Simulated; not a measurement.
# Energy of Si along a strain of the cell

System: Si (1 atom in the cell).
Method: DFT LDA, scalar-relativistic, plane waves, PAW, no spin polarisation.

The 5 runs differ only in the geometry, by a strain of the cell at fixed fractional positions. Against run 3, the strain is εxx = η and εyy = η. The structure derives from a Materials Project entry.

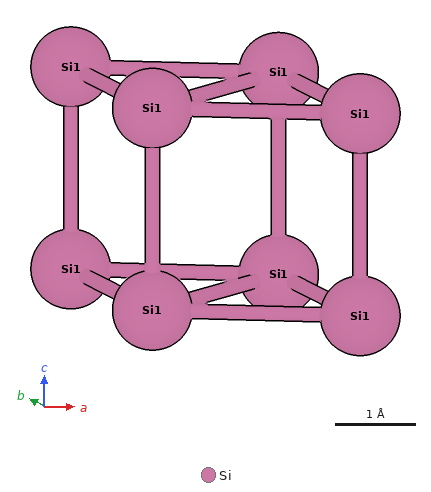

Figure 1. The structure of run 3 (ball-and-stick view of the cell of the calculation, seen slightly off an axis; atoms are numbered from 1 in the order of the input).

## Input of run 3
```yaml
crystal:
  lattice:
    - [2.6205428149, 0.0, 0.0]
    - [-1.3102714075, 2.2694566494, 0.0]
    - [0.0, 0.0, 2.5896721095]
  atoms:
    - { symbol: Si, position: [0.0, 0.0, 0.0] }
basis:
  ecutwfc: 420
kpoints:
  mp_grid: { grid: [24, 24, 20] }
hamiltonian:
  xc: lda
scf:
  occupations: { method: gaussian, width: 0.15 }
output:
  forces: true
  stress: true
  eigenvalues: true
```

Command:
```bash
dft run input.yaml --threads 1 --pin off --max-ram 2560MiB --backend cpu --events-out ev --progress --plain --runs-dir out
```

Lattice vectors (Å) and fractional positions of run 3:
```
   2.620543    0.000000    0.000000
  -1.310271    2.269457    0.000000
   0.000000    0.000000    2.589672
Si  0.000000  0.000000  0.000000
```

Run 2 differs from it as follows:
```diff
-    - [2.6205428149, 0.0, 0.0]
-    - [-1.3102714075, 2.2694566494, 0.0]
+    - [2.5550292445, 0.0, 0.0]
+    - [-1.2775146223, 2.2127202332, 0.0]
```

## Results, with one run withheld

```tsv
run	strain parameter η (%)	free energy per atom, from the lowest run given (meV)	pressure (GPa)
1	−5.0000	54.84	6.89
2	−2.5000	?	?
3	0.0000	0.00	−5.70
4	2.5000	23.55	−9.59
5	5.0000	72.18	−12.36
```

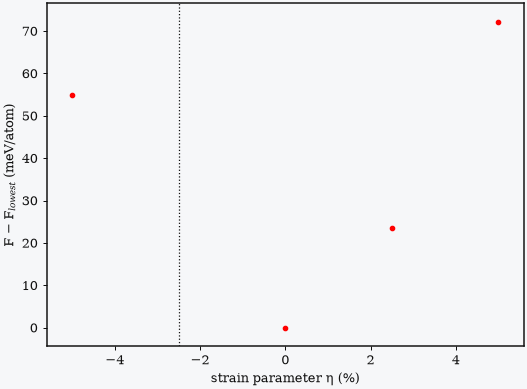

Figure 2. Free energy per atom of the runs given; the dotted line marks run 2.

What should run 2 give?

A quadratic polynomial in the coordinate, fitted to the 4 runs given, misses them by at most 1.94 meV per atom. With x = η − 0.6250, it reads F = 3.5742 + 4.9459 x + 2.4919 x² (meV per atom). At run 2 it gives 12.45 meV per atom, and the run itself gives 7.32. The fit has its minimum at η = −0.3674 %. So low a polynomial doesn't follow these energies more closely.

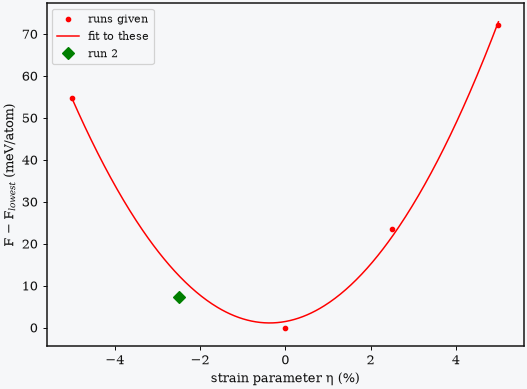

Figure 3. The fit and the withheld run.

## Output, shortened to warnings, some set-up lines, iterations and results (run 2)
```
Basis set: ecut = 420 eV, 291 PW (Γ)
Symmetry: 24 space group operations
k-points: 671 of 11520
Initial density: superposition of atomic densities (neutral atoms: chi_scale 0, normalization atom), corrected by the library's trained network
[...]
SCF iter   1: F=—  HF=-608.386350 eV  |F-HF|=—  |Δ(HF+E_count)|=         —  Δρ=4.97e-3  dr2=3.15e-3  ethr=1.77e-3  ⟨swp⟩=5.1  Hψ=37727  notcnv=0
SCF iter   2: F=—  HF=-608.385192 eV  |F-HF|=—  |Δ(HF+E_count)|=   1.16e-3  Δρ=1.97e-3  dr2=4.37e-4  ethr=7.87e-5  ⟨swp⟩=1.0  Hψ=9414  notcnv=0
SCF iter   3: F=—  HF=-608.385007 eV  |F-HF|=—  |Δ(HF+E_count)|=   1.85e-4  Δρ=2.00e-4  dr2=3.13e-6  ethr=1.09e-5  ⟨swp⟩=2.0  Hψ=5289  notcnv=0
SCF iter   4: F=—  HF=-608.385007 eV  |F-HF|=—  |Δ(HF+E_count)|=   1.97e-7  Δρ=4.77e-5  dr2=1.30e-7  ethr=7.83e-8  ⟨swp⟩=1.2  Hψ=4155  notcnv=0
SCF iter   5: F=-608.385007 eV  HF=-608.385007 eV  |F-HF|=4.10e-9  |Δ(HF+E_count)|=   4.32e-8  Δρ=6.56e-6  dr2=7.10e-9  ethr=3.24e-9  ⟨swp⟩=1.7  Hψ=4874  notcnv=0
SCF iter   6: F=-608.385007 eV  HF=-608.385007 eV  |F-HF|=4.89e-12  |Δ(HF+E_count)|=   2.99e-9  Δρ=2.60e-7  dr2=1.00e-11  ethr=1.77e-10  ⟨swp⟩=1.7  Hψ=12353  notcnv=0
SCF 1 converged in 6 iterations: F = -608.385007 eV  dr2 = 1.00e-11
SCF converged after 6 iterations
Free energy (F): -608.385007 eV
Harris-Foulkes:  -608.385007 eV  (|F-HF|=4.89e-12)
Internal energy: -608.380762 eV  (E = F + TS)
E sigma→0 (E₀):  -608.382885 eV
Entropy (-TS):   -0.004245 eV (-4.245 meV/atom)
Fermi energy:    10.025025 eV
--- Per-component energies (eV) ---
  E_band       = 17.751789
  E_kinetic    = 41.943316
  E_local      = -2.232868  (includes V_loc(G=0)·N_el)
  E_nonlocal   = 26.584070
  E_hartree    = 1.249686
  E_xc         = -55.865054
  E_vxc        = -48.490223  (∫ρ·V_xc dr)
  E_paw        = -485.781417  (= ΣΔE_a)
  E_vpaw       = -2.551887  (= ΣTr[D̂ρ^β])
  E_aug_tail   = 0.000006  (compensation charges beyond the density's cutoff)
  E_ewald      = -134.362831
  E_core_change = 0.084331  (= ΣΔE_core)
  E_smearing   = -0.004245  (= −TS)
  E_closure    = 0.000000  (closes the sum)
  Σ components = -608.385007   (vs F -608.385007, Δ=0.00e0)
--- Forces (eV/Å), atoms counted from 1 ---
  atom   1  Si     0.00000000    -0.00000000     0.00000000
  max |Σ_I F_I| component: 7.40e-32 eV/Å
--- Stress (GPa, compression-positive) ---
        5.423233       0.000000       0.000000
        0.000000       5.423233       0.000000
        0.000000       0.000000     -11.944773
  P = ⅓ Tr σ = -0.3661 GPa (-3.661 kbar)
```

Run times: 5 timed runs behind this (LDA single point) took 13 to 17 s of wall time each (median 16 s), on one thread of AMD EPYC (Zen 3). The hosts were shared, so the times are rough. The program was a development build.
